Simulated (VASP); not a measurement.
# The band structure of HfS₂, by element

HfS₂ in the trigonal space group P3̄m1, with a = 3.647 Å and c = 6.614 Å. A PBE calculation by VASP (6 × 6 × 3 k-points). The size of the dots shows how much of each state lies on each element, as shares of the weight projected on atoms.

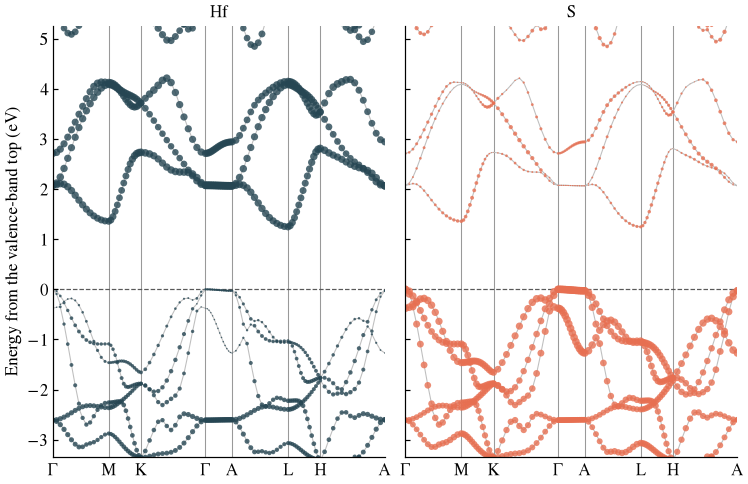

At the valence-band top, at Γ, 93 % of the weight lies on S and 7 % on Hf. At the conduction-band bottom, at L, 84 % of the weight lies on Hf and 16 % on S. On the lines shown, the highest filled state is at Γ, the lowest empty one at L. That makes an indirect gap of 1.25 eV. Vertical transitions start at 2.08 eV, at Γ. Gaps from PBE tend to fall short of measured ones, often by a third or more. Spin–orbit coupling is left out; with Hf in the crystal it would split and shift some of these bands, gaps included.

The run (VASP, SCF and bands, PBE, HfS2, 3 atoms, k-mesh 6×6×3, cutoff 400 eV) took 1.8 min on 2 MPI ranks of AMD EPYC 7R43 (Zen 3), shared host.
